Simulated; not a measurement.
# C₄H₆ (singlet): PBE, B3LYP, BHLYP, wB97X-V, wB97M-V, B2PLYP over a series of basis sets

Aim: see how these functionals change with the basis for C₄H₆ (singlet), beside the wave-function levels in the same sets.

The runs use an electronic-structure code, Gaussian basis; all electrons in the functionals, frozen cores in the correlation of double hybrids and RPA.

To be run: PBE, B3LYP, BHLYP, wB97X-V, wB97M-V, B2PLYP, at STO-3G; 6-31G; 6-31G*; cc-pVDZ; cc-pVTZ; cc-pVQZ (not every functional at every point).

35 further runs of the same task are left out: 2 for a known fault of the program, 1 that didn't finish, 32 set aside as unsound or not needed.

## 1. The geometry

The geometry is an MP2(full)/6-31G* stationary point (not a proven minimum).

10 atoms, charge 0, spin multiplicity 1.

Atoms are counted from 1 here; the program's logs count them from 0.

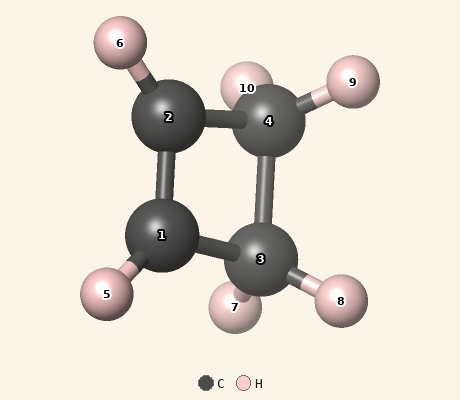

The geometry (carbon dark grey, hydrogen pink); atoms are numbered from 1 in the order of the file.

No dispersion term is added; wB97X-V, wB97M-V hold VV10 nonlocal correlation. B3LYP takes the VWN-RPA correlation.

## 2. PBE, STO-3G

in.yaml reads:

```yaml
crystal:
  periodic: [false, false, false]
  atoms:
    - {symbol: C, position_ang: [0.000000, -0.672762, 0.785956]}
    - {symbol: C, position_ang: [0.000000, 0.672762, 0.785956]}
    - {symbol: C, position_ang: [0.000000, -0.781980, -0.721909]}
    - {symbol: C, position_ang: [0.000000, 0.781980, -0.721909]}
    - {symbol: H, position_ang: [0.000000, -1.422393, 1.572502]}
    - {symbol: H, position_ang: [0.000000, 1.422393, 1.572502]}
    - {symbol: H, position_ang: [-0.889310, -1.239242, -1.167852]}
    - {symbol: H, position_ang: [0.889310, -1.239242, -1.167852]}
    - {symbol: H, position_ang: [0.889310, 1.239242, -1.167852]}
    - {symbol: H, position_ang: [-0.889310, 1.239242, -1.167852]}
basis:
  gaussian: {orbitals: STO-3G}
magnetization: {spin_polarized: true, initial_magnetization: 0}
hamiltonian: {xc: {name: PBE}}
output: {orbitals: {seedname: orbitals}}
```

The run is started by

```
> dft run in.yaml --threads 1 --pin off --events-out ev --progress --plain --max-ram 4096MiB --backend cpu
```

What it wrote, cut to the lines that bear on the results:

```text
Functional definition: PBE
  name "PBE"
  cite "Perdew, Burke & Ernzerhof, Phys. Rev. Lett. 77, 3865 (1996) doi:10.1103/PhysRevLett.77.3865"
  parent pbe
[...]
367 factors; integrals over basis functions are off by at most 3.9e-5 eV
[...]
mean field -4187.16497429 eV, -153.8754746428 hartree, gradient 1.7e-5 eV, S^2 0.000000; 0 other end points of the search recorded, 0 dependent functions left out
reference -4187.16499687 eV, -153.8754754726 hartree; 15, 15 occupied and 11, 11 virtual orbitals, 367 factors
Total energy: -4187.16499687 eV, -153.8754754726 hartree
```

Wall time 1.5 s (1 thread of AMD EPYC 7R13, shared host).

From the report: ⟨S²⟩ of the determinant 0.000 (pure singlet: 0.00).

## 3. PBE, 6-31G

in.yaml, as its differences from that of step 2:

```diff
@@ -14,3 +14,3 @@
 basis:
-  gaussian: {orbitals: STO-3G}
+  gaussian: {orbitals: 6-31G}
 magnetization: {spin_polarized: true, initial_magnetization: 0}
```

The command is unchanged.

What it wrote, cut to the lines that bear on the results:

```text
Functional definition: PBE
  name "PBE"
  cite "Perdew, Burke & Ernzerhof, Phys. Rev. Lett. 77, 3865 (1996) doi:10.1103/PhysRevLett.77.3865"
  parent pbe
[...]
700 factors; integrals over basis functions are off by at most 2.3e-4 eV
[...]
mean field -4237.30613269 eV, -155.7181282269 hartree, gradient 1.6e-5 eV, S^2 0.000000; 0 other end points of the search recorded, 0 dependent functions left out
reference -4237.30615229 eV, -155.7181289473 hartree; 15, 15 occupied and 33, 33 virtual orbitals, 700 factors
Total energy: -4237.30615229 eV, -155.7181289473 hartree
```

It took 1.8 s on 1 thread of AMD EPYC 7R13, shared host.

From the report: ⟨S²⟩ of the determinant 0.000 (pure singlet: 0.00).

## 4. PBE, 6-31G*

in.yaml, as its differences from that of step 3:

```diff
@@ -14,3 +14,3 @@
 basis:
-  gaussian: {orbitals: 6-31G}
+  gaussian: {orbitals: "6-31G*"}
 magnetization: {spin_polarized: true, initial_magnetization: 0}
```

Launched as before.

What it wrote, cut to the lines that bear on the results:

```text
Functional definition: PBE
  name "PBE"
  cite "Perdew, Burke & Ernzerhof, Phys. Rev. Lett. 77, 3865 (1996) doi:10.1103/PhysRevLett.77.3865"
  parent pbe
[...]
924 factors; their error is unknown
[...]
mean field -4238.29374010 eV, -155.7544221300 hartree, gradient 1.9e-5 eV, S^2 0.000000; 0 other end points of the search recorded, 0 dependent functions left out
reference -4238.29376007 eV, -155.7544228639 hartree; 15, 15 occupied and 57, 57 virtual orbitals, 924 factors
Total energy: -4238.29376007 eV, -155.7544228639 hartree
```

Wall time 2.8 s (1 thread of AMD EPYC 7R13, shared host).

From the report: ⟨S²⟩ of the determinant 0.000 (pure singlet: 0.00).

## 5. PBE, cc-pVDZ

in.yaml, as its differences from that of step 4:

```diff
@@ -14,4 +14,3 @@
 basis:
-  gaussian: {orbitals: "6-31G*"}
-magnetization: {spin_polarized: true, initial_magnetization: 0}
+  gaussian: {orbitals: cc-pVDZ}
 hamiltonian: {xc: {name: PBE}}
```

Launched as before.

What it wrote, cut to the lines that bear on the results:

```text
Functional definition: PBE
  name "PBE"
  cite "Perdew, Burke & Ernzerhof, Phys. Rev. Lett. 77, 3865 (1996) doi:10.1103/PhysRevLett.77.3865"
  parent pbe
[...]
1068 factors; their error is unknown
[...]
mean field -4238.53101993 eV, -155.7631420031 hartree, gradient 7.5e-6 eV, S^2 0.000000; 0 other end points of the search recorded, 0 dependent functions left out
reference -4238.53104734 eV, -155.7631430103 hartree; 15, 15 occupied and 71, 71 virtual orbitals, 1068 factors
Total energy: -4238.53104734 eV, -155.7631430103 hartree
```

Wall time 2.5 s (1 thread of AMD EPYC 7R13, shared host).

## 6. PBE, cc-pVTZ

in.yaml, as its differences from that of step 5:

```diff
@@ -14,3 +14,3 @@
 basis:
-  gaussian: {orbitals: cc-pVDZ}
+  gaussian: {orbitals: cc-pVTZ}
 hamiltonian: {xc: {name: PBE}}
```

The run is started by

```
> dft run in.yaml --threads 2 --pin off --events-out ev --progress --plain --max-ram 24576MiB --backend cuda --devices 0, --max-vram 18GiB
```

What it wrote, cut to the lines that bear on the results:

```text
Functional definition: PBE
  name "PBE"
  cite "Perdew, Burke & Ernzerhof, Phys. Rev. Lett. 77, 3865 (1996) doi:10.1103/PhysRevLett.77.3865"
  parent pbe
[...]
1016 factors; their error is unknown
[...]
mean field -4239.81371052 eV, -155.8102800128 hartree, gradient 1.3e-5 eV, S^2 0.000000; 0 other end points of the search recorded, 0 dependent functions left out
reference -4239.81374806 eV, -155.8102813923 hartree; 15, 15 occupied and 189, 189 virtual orbitals, 1016 factors
Total energy: -4239.81374806 eV, -155.8102813923 hartree
```

It took 15 s on 1 × H100 (card shared with other runs) with 2 threads of AMD EPYC 7R13, shared host; peak host memory 0.77 GiB.

## 7. PBE, cc-pVQZ

in.yaml, as its differences from that of step 6:

```diff
@@ -14,3 +14,3 @@
 basis:
-  gaussian: {orbitals: cc-pVTZ}
+  gaussian: {orbitals: cc-pVQZ}
 hamiltonian: {xc: {name: PBE}}
```

Same command.

What it wrote, cut to the lines that bear on the results:

```text
Functional definition: PBE
  name "PBE"
  cite "Perdew, Burke & Ernzerhof, Phys. Rev. Lett. 77, 3865 (1996) doi:10.1103/PhysRevLett.77.3865"
  parent pbe
[...]
1066 factors; their error is unknown
[...]
mean field -4240.14094589 eV, -155.8223056908 hartree, gradient 1.3e-5 eV, S^2 0.000000; 0 other end points of the search recorded, 0 dependent functions left out
reference -4240.14099092 eV, -155.8223073454 hartree; 15, 15 occupied and 385, 385 virtual orbitals, 1066 factors
Total energy: -4240.14099092 eV, -155.8223073454 hartree
```

Wall time 19 s (1 × H100 (card shared with other runs) with 2 threads of AMD EPYC 7R13, shared host); peak host memory 0.88 GiB.

## 8. B3LYP, STO-3G

in.yaml, as its differences from that of step 7:

```diff
@@ -14,4 +14,4 @@
 basis:
-  gaussian: {orbitals: cc-pVQZ}
-hamiltonian: {xc: {name: PBE}}
-output: {orbitals: {seedname: orbitals}}
+  gaussian: {orbitals: STO-3G}
+magnetization: {spin_polarized: true, initial_magnetization: 0}
+hamiltonian: {xc: {name: B3LYP}}
```

The run is started by

```
> dft run in.yaml --threads 1 --pin off --events-out ev --progress --plain --max-ram 4096MiB --backend cpu
```

What it wrote, cut to the lines that bear on the results:

```text
Functional definition: B3LYP
  name "B3LYP"
  cite "Stephens, Devlin, Chabalowski & Frisch, J. Phys. Chem. 98, 11623 (1994) doi:10.1021/j100096a001"
  cite "Becke, Phys. Rev. A 38, 3098 (1988) doi:10.1103/PhysRevA.38.3098"
  cite "Lee, Yang & Parr, Phys. Rev. B 37, 785 (1988) doi:10.1103/PhysRevB.37.785"
  cite "Vosko, Wilk & Nusair, Can. J. Phys. 58, 1200 (1980) doi:10.1139/p80-159"
[...]
367 factors; integrals over basis functions are off by at most 3.9e-5 eV
[...]
mean field -4192.83423167 eV, -154.0838160088 hartree, gradient 2.4e-5 eV, S^2 0.000000; 0 other end points of the search recorded, 0 dependent functions left out
reference -4192.83440904 eV, -154.0838225269 hartree; 15, 15 occupied and 11, 11 virtual orbitals, 367 factors
Total energy: -4192.83440904 eV, -154.0838225269 hartree
```

Wall time 1.5 s (1 thread of AMD EPYC 7R13, shared host).

From the report: ⟨S²⟩ of the determinant 0.000 (pure singlet: 0.00).

## 9. B3LYP, 6-31G

in.yaml, as its differences from that of step 8:

```diff
@@ -14,3 +14,3 @@
 basis:
-  gaussian: {orbitals: STO-3G}
+  gaussian: {orbitals: 6-31G}
 magnetization: {spin_polarized: true, initial_magnetization: 0}
```

Same command.

What it wrote, cut to the lines that bear on the results:

```text
Functional definition: B3LYP
  name "B3LYP"
  cite "Stephens, Devlin, Chabalowski & Frisch, J. Phys. Chem. 98, 11623 (1994) doi:10.1021/j100096a001"
  cite "Becke, Phys. Rev. A 38, 3098 (1988) doi:10.1103/PhysRevA.38.3098"
  cite "Lee, Yang & Parr, Phys. Rev. B 37, 785 (1988) doi:10.1103/PhysRevB.37.785"
  cite "Vosko, Wilk & Nusair, Can. J. Phys. 58, 1200 (1980) doi:10.1139/p80-159"
[...]
700 factors; integrals over basis functions are off by at most 2.3e-4 eV
[...]
mean field -4243.11703545 eV, -155.9316749649 hartree, gradient 7.6e-6 eV, S^2 0.000000; 0 other end points of the search recorded, 0 dependent functions left out
reference -4243.11720930 eV, -155.9316813538 hartree; 15, 15 occupied and 33, 33 virtual orbitals, 700 factors
Total energy: -4243.11720930 eV, -155.9316813538 hartree
```

It took 1.9 s on 1 thread of AMD EPYC 7R13, shared host.

From the report: ⟨S²⟩ of the determinant 0.000 (pure singlet: 0.00).

## 10. B3LYP, 6-31G*

in.yaml, as its differences from that of step 9:

```diff
@@ -14,3 +14,3 @@
 basis:
-  gaussian: {orbitals: 6-31G}
+  gaussian: {orbitals: "6-31G*"}
 magnetization: {spin_polarized: true, initial_magnetization: 0}
```

Launched as before.

What it wrote, cut to the lines that bear on the results:

```text
Functional definition: B3LYP
  name "B3LYP"
  cite "Stephens, Devlin, Chabalowski & Frisch, J. Phys. Chem. 98, 11623 (1994) doi:10.1021/j100096a001"
  cite "Becke, Phys. Rev. A 38, 3098 (1988) doi:10.1103/PhysRevA.38.3098"
  cite "Lee, Yang & Parr, Phys. Rev. B 37, 785 (1988) doi:10.1103/PhysRevB.37.785"
  cite "Vosko, Wilk & Nusair, Can. J. Phys. 58, 1200 (1980) doi:10.1139/p80-159"
[...]
770 factors; integrals over basis functions are off by at most 1.7e-3 eV
[...]
mean field -4244.24508616 eV, -155.9731300637 hartree, gradient 3.4e-6 eV, S^2 0.000000; 0 other end points of the search recorded, 0 dependent functions left out
reference -4244.24526324 eV, -155.9731365712 hartree; 15, 15 occupied and 57, 57 virtual orbitals, 770 factors
Total energy: -4244.24526324 eV, -155.9731365712 hartree
```

Run time: 3.5 s. Hardware: 1 thread of AMD EPYC 7R13, shared host.

From the report: ⟨S²⟩ of the determinant 0.000 (pure singlet: 0.00).

## 11. B3LYP, cc-pVDZ

in.yaml, as its differences from that of step 10:

```diff
@@ -14,4 +14,3 @@
 basis:
-  gaussian: {orbitals: "6-31G*"}
-magnetization: {spin_polarized: true, initial_magnetization: 0}
+  gaussian: {orbitals: cc-pVDZ}
 hamiltonian: {xc: {name: B3LYP}}
```

The command is unchanged.

What it wrote, cut to the lines that bear on the results:

```text
Functional definition: B3LYP
  name "B3LYP"
  cite "Stephens, Devlin, Chabalowski & Frisch, J. Phys. Chem. 98, 11623 (1994) doi:10.1021/j100096a001"
  cite "Becke, Phys. Rev. A 38, 3098 (1988) doi:10.1103/PhysRevA.38.3098"
  cite "Lee, Yang & Parr, Phys. Rev. B 37, 785 (1988) doi:10.1103/PhysRevB.37.785"
  cite "Vosko, Wilk & Nusair, Can. J. Phys. 58, 1200 (1980) doi:10.1139/p80-159"
[...]
1068 factors; their error is unknown
[...]
mean field -4244.42391599 eV, -155.9797019388 hartree, gradient 8.4e-6 eV, S^2 0.000000; 0 other end points of the search recorded, 0 dependent functions left out
reference -4244.42411302 eV, -155.9797091796 hartree; 15, 15 occupied and 71, 71 virtual orbitals, 1068 factors
Total energy: -4244.42411302 eV, -155.9797091796 hartree
```

Wall time 1.5 s (1 thread of AMD EPYC 7R13, shared host).

## 12. B3LYP, cc-pVTZ

in.yaml, as its differences from that of step 11:

```diff
@@ -14,3 +14,3 @@
 basis:
-  gaussian: {orbitals: cc-pVDZ}
+  gaussian: {orbitals: cc-pVTZ}
 hamiltonian: {xc: {name: B3LYP}}
```

The run is started by

```
> dft run in.yaml --threads 2 --pin off --events-out ev --progress --plain --max-ram 24576MiB --backend cuda --devices 0, --max-vram 18GiB
```

What it wrote, cut to the lines that bear on the results:

```text
Functional definition: B3LYP
  name "B3LYP"
  cite "Stephens, Devlin, Chabalowski & Frisch, J. Phys. Chem. 98, 11623 (1994) doi:10.1021/j100096a001"
  cite "Becke, Phys. Rev. A 38, 3098 (1988) doi:10.1103/PhysRevA.38.3098"
  cite "Lee, Yang & Parr, Phys. Rev. B 37, 785 (1988) doi:10.1103/PhysRevB.37.785"
  cite "Vosko, Wilk & Nusair, Can. J. Phys. 58, 1200 (1980) doi:10.1139/p80-159"
[...]
1016 factors; their error is unknown
[...]
mean field -4245.83134739 eV, -156.0314240888 hartree, gradient 1.6e-5 eV, S^2 0.000000; 0 other end points of the search recorded, 0 dependent functions left out
reference -4245.83159087 eV, -156.0314330364 hartree; 15, 15 occupied and 189, 189 virtual orbitals, 1016 factors
Total energy: -4245.83159087 eV, -156.0314330364 hartree
```

Wall time 14 s (1 × H100 (card shared with other runs) with 2 threads of AMD EPYC 7R13, shared host); peak host memory 0.78 GiB.

## 13. B3LYP, cc-pVQZ

in.yaml, as its differences from that of step 12:

```diff
@@ -14,3 +14,3 @@
 basis:
-  gaussian: {orbitals: cc-pVTZ}
+  gaussian: {orbitals: cc-pVQZ}
 hamiltonian: {xc: {name: B3LYP}}
```

Same command.

What it wrote, cut to the lines that bear on the results:

```text
Functional definition: B3LYP
  name "B3LYP"
  cite "Stephens, Devlin, Chabalowski & Frisch, J. Phys. Chem. 98, 11623 (1994) doi:10.1021/j100096a001"
  cite "Becke, Phys. Rev. A 38, 3098 (1988) doi:10.1103/PhysRevA.38.3098"
  cite "Lee, Yang & Parr, Phys. Rev. B 37, 785 (1988) doi:10.1103/PhysRevB.37.785"
  cite "Vosko, Wilk & Nusair, Can. J. Phys. 58, 1200 (1980) doi:10.1139/p80-159"
[...]
1066 factors; their error is unknown
[...]
mean field -4246.14547011 eV, -156.0429678859 hartree, gradient 6.0e-5 eV, S^2 0.000000; 0 other end points of the search recorded, 0 dependent functions left out
reference -4246.14573980 eV, -156.0429777968 hartree; 15, 15 occupied and 385, 385 virtual orbitals, 1066 factors
Total energy: -4246.14573980 eV, -156.0429777968 hartree
```

Wall time 24 s (1 × H100 (card shared with other runs) with 2 threads of AMD EPYC 7R13, shared host); peak host memory 1.2 GiB.

## 14. BHLYP, cc-pVTZ

in.yaml, as its differences from that of step 13:

```diff
@@ -14,3 +14,3 @@
 basis:
-  gaussian: {orbitals: cc-pVQZ}
-hamiltonian: {xc: {name: B3LYP}}
+  gaussian: {orbitals: cc-pVTZ}
+hamiltonian: {xc: {name: BHLYP}}
```

The command is unchanged.

What it wrote, cut to the lines that bear on the results:

```text
Functional definition: BHLYP
  name "BHLYP"
  cite "Becke, J. Chem. Phys. 98, 1372 (1993) doi:10.1063/1.464304"
  cite "Becke, Phys. Rev. A 38, 3098 (1988) doi:10.1103/PhysRevA.38.3098"
  cite "Lee, Yang & Parr, Phys. Rev. B 37, 785 (1988) doi:10.1103/PhysRevB.37.785"
[...]
1128 factors; their error is unknown
[...]
mean field -4242.87212754 eV, -155.9226747651 hartree, gradient 1.4e-5 eV, S^2 0.000000; 0 other end points of the search recorded, 0 dependent functions left out
reference -4242.87228570 eV, -155.9226805772 hartree; 15, 15 occupied and 189, 189 virtual orbitals, 1128 factors
Total energy: -4242.87228570 eV, -155.9226805772 hartree
```

Run time: 18 s. Hardware: 1 × H100 (card shared with other runs) with 2 threads of AMD EPYC 7R13, shared host; peak host memory 0.78 GiB.

## 15. BHLYP, cc-pVQZ

in.yaml, as its differences from that of step 14:

```diff
@@ -14,3 +14,3 @@
 basis:
-  gaussian: {orbitals: cc-pVTZ}
+  gaussian: {orbitals: cc-pVQZ}
 hamiltonian: {xc: {name: BHLYP}}
```

Same command.

What it wrote, cut to the lines that bear on the results:

```text
Functional definition: BHLYP
  name "BHLYP"
  cite "Becke, J. Chem. Phys. 98, 1372 (1993) doi:10.1063/1.464304"
  cite "Becke, Phys. Rev. A 38, 3098 (1988) doi:10.1103/PhysRevA.38.3098"
  cite "Lee, Yang & Parr, Phys. Rev. B 37, 785 (1988) doi:10.1103/PhysRevB.37.785"
[...]
1246 factors; their error is unknown
[...]
mean field -4243.16089277 eV, -155.9332866916 hartree, gradient 3.8e-5 eV, S^2 0.000000; 0 other end points of the search recorded, 0 dependent functions left out
reference -4243.16107105 eV, -155.9332932433 hartree; 15, 15 occupied and 385, 385 virtual orbitals, 1246 factors
Total energy: -4243.16107105 eV, -155.9332932433 hartree
```

Wall time 24 s (1 × H100 (card shared with other runs) with 2 threads of AMD EPYC 7R13, shared host); peak host memory 0.89 GiB.

## 16. wB97X-V, cc-pVTZ

in.yaml, as its differences from that of step 15:

```diff
@@ -14,3 +14,3 @@
 basis:
-  gaussian: {orbitals: cc-pVQZ}
-hamiltonian: {xc: {name: BHLYP}}
+  gaussian: {orbitals: cc-pVTZ}
+hamiltonian: {xc: {name: wB97X-V}}
```

The command is unchanged.

What it wrote, cut to the lines that bear on the results:

```text
Functional definition: wB97X-V
  name "wB97X-V"
  cite "Mardirossian & Head-Gordon, Phys. Chem. Chem. Phys. 16, 9904 (2014) doi:10.1039/C3CP54374A"
  cite "Becke, J. Chem. Phys. 107, 8554 (1997) doi:10.1063/1.475007"
  cite "Vydrov & Van Voorhis, J. Chem. Phys. 133, 244103 (2010) doi:10.1063/1.3521275"
[...]
      + integral(e_c_pw_opposite_spin*poly(b97_u_opposite, cos0, cos1)) + vv10(b, c)
1016 factors; their error is unknown
282 factors; integrals over basis functions are off by at most 8.4e-6 eV
[...]
mean field -4244.43219604 eV, -155.9800062249 hartree, gradient 2.4e-5 eV, S^2 0.000000; 0 other end points of the search recorded, 0 dependent functions left out
reference -4244.43219425 eV, -155.9800061593 hartree; 15, 15 occupied and 189, 189 virtual orbitals, 1016 factors
Total energy: -4244.43219425 eV, -155.9800061593 hartree
```

Run time: 16 s. Hardware: 1 × H100 (card shared with other runs) with 2 threads of AMD EPYC 7R13, shared host; peak host memory 0.83 GiB.

## 17. wB97X-V, cc-pVQZ

in.yaml, as its differences from that of step 16:

```diff
@@ -14,3 +14,3 @@
 basis:
-  gaussian: {orbitals: cc-pVTZ}
+  gaussian: {orbitals: cc-pVQZ}
 hamiltonian: {xc: {name: wB97X-V}}
```

The command is unchanged.

What it wrote, cut to the lines that bear on the results:

```text
Functional definition: wB97X-V
  name "wB97X-V"
  cite "Mardirossian & Head-Gordon, Phys. Chem. Chem. Phys. 16, 9904 (2014) doi:10.1039/C3CP54374A"
  cite "Becke, J. Chem. Phys. 107, 8554 (1997) doi:10.1063/1.475007"
  cite "Vydrov & Van Voorhis, J. Chem. Phys. 133, 244103 (2010) doi:10.1063/1.3521275"
[...]
      + integral(e_c_pw_opposite_spin*poly(b97_u_opposite, cos0, cos1)) + vv10(b, c)
1066 factors; their error is unknown
312 factors; integrals over basis functions are off by at most 8.6e-6 eV
[...]
mean field -4244.74105698 eV, -155.9913566553 hartree, gradient 3.7e-5 eV, S^2 0.000000; 0 other end points of the search recorded, 0 dependent functions left out
reference -4244.74105495 eV, -155.9913565807 hartree; 15, 15 occupied and 385, 385 virtual orbitals, 1066 factors
Total energy: -4244.74105495 eV, -155.9913565807 hartree
```

It took 20 s on 1 × H100 (card shared with other runs) with 2 threads of AMD EPYC 7R13, shared host; peak host memory 0.92 GiB.

## 18. wB97M-V, STO-3G

in.yaml, as its differences from that of step 17:

```diff
@@ -14,3 +14,5 @@
 basis:
-  gaussian: {orbitals: cc-pVQZ}
-hamiltonian: {xc: {name: wB97X-V}}
+  gaussian: {orbitals: STO-3G}
+magnetization: {spin_polarized: true, initial_magnetization: 0}
+hamiltonian: {xc: {name: wB97M-V}}
+output: {orbitals: {seedname: orbitals}}
```

The run is started by

```
> dft run in.yaml --threads 1 --pin off --events-out ev --progress --plain --max-ram 4096MiB --backend cpu
```

What it wrote, cut to the lines that bear on the results:

```text
Functional definition: wB97M-V
  name "wB97M-V"
  cite "Mardirossian & Head-Gordon, J. Chem. Phys. 144, 214110 (2016) doi:10.1063/1.4952647"
  cite "Becke, J. Chem. Phys. 107, 8554 (1997) doi:10.1063/1.475007"
  cite "Vydrov & Van Voorhis, J. Chem. Phys. 133, 244103 (2010) doi:10.1063/1.3521275"
  # Of w^i u^j: cxij and so on, Table III.
[...]
  gx(w, u) = 1 - cx + cx01*u + cx10*w
[...]
367 factors; integrals over basis functions are off by at most 3.9e-5 eV
142 factors; integrals over basis functions are off by at most 1.6e-6 eV
[...]
mean field -4192.20496113 eV, -154.0606907431 hartree, gradient 3.1e-5 eV, S^2 0.000000; 0 other end points of the search recorded, 0 dependent functions left out
reference -4192.20498728 eV, -154.0606917041 hartree; 15, 15 occupied and 11, 11 virtual orbitals, 367 factors
Total energy: -4192.20498728 eV, -154.0606917041 hartree
```

Wall time 4.1 s (1 thread of AMD EPYC 7R13, shared host).

From the report: ⟨S²⟩ of the determinant 0.000 (pure singlet: 0.00).

[end of part 1 of 2]
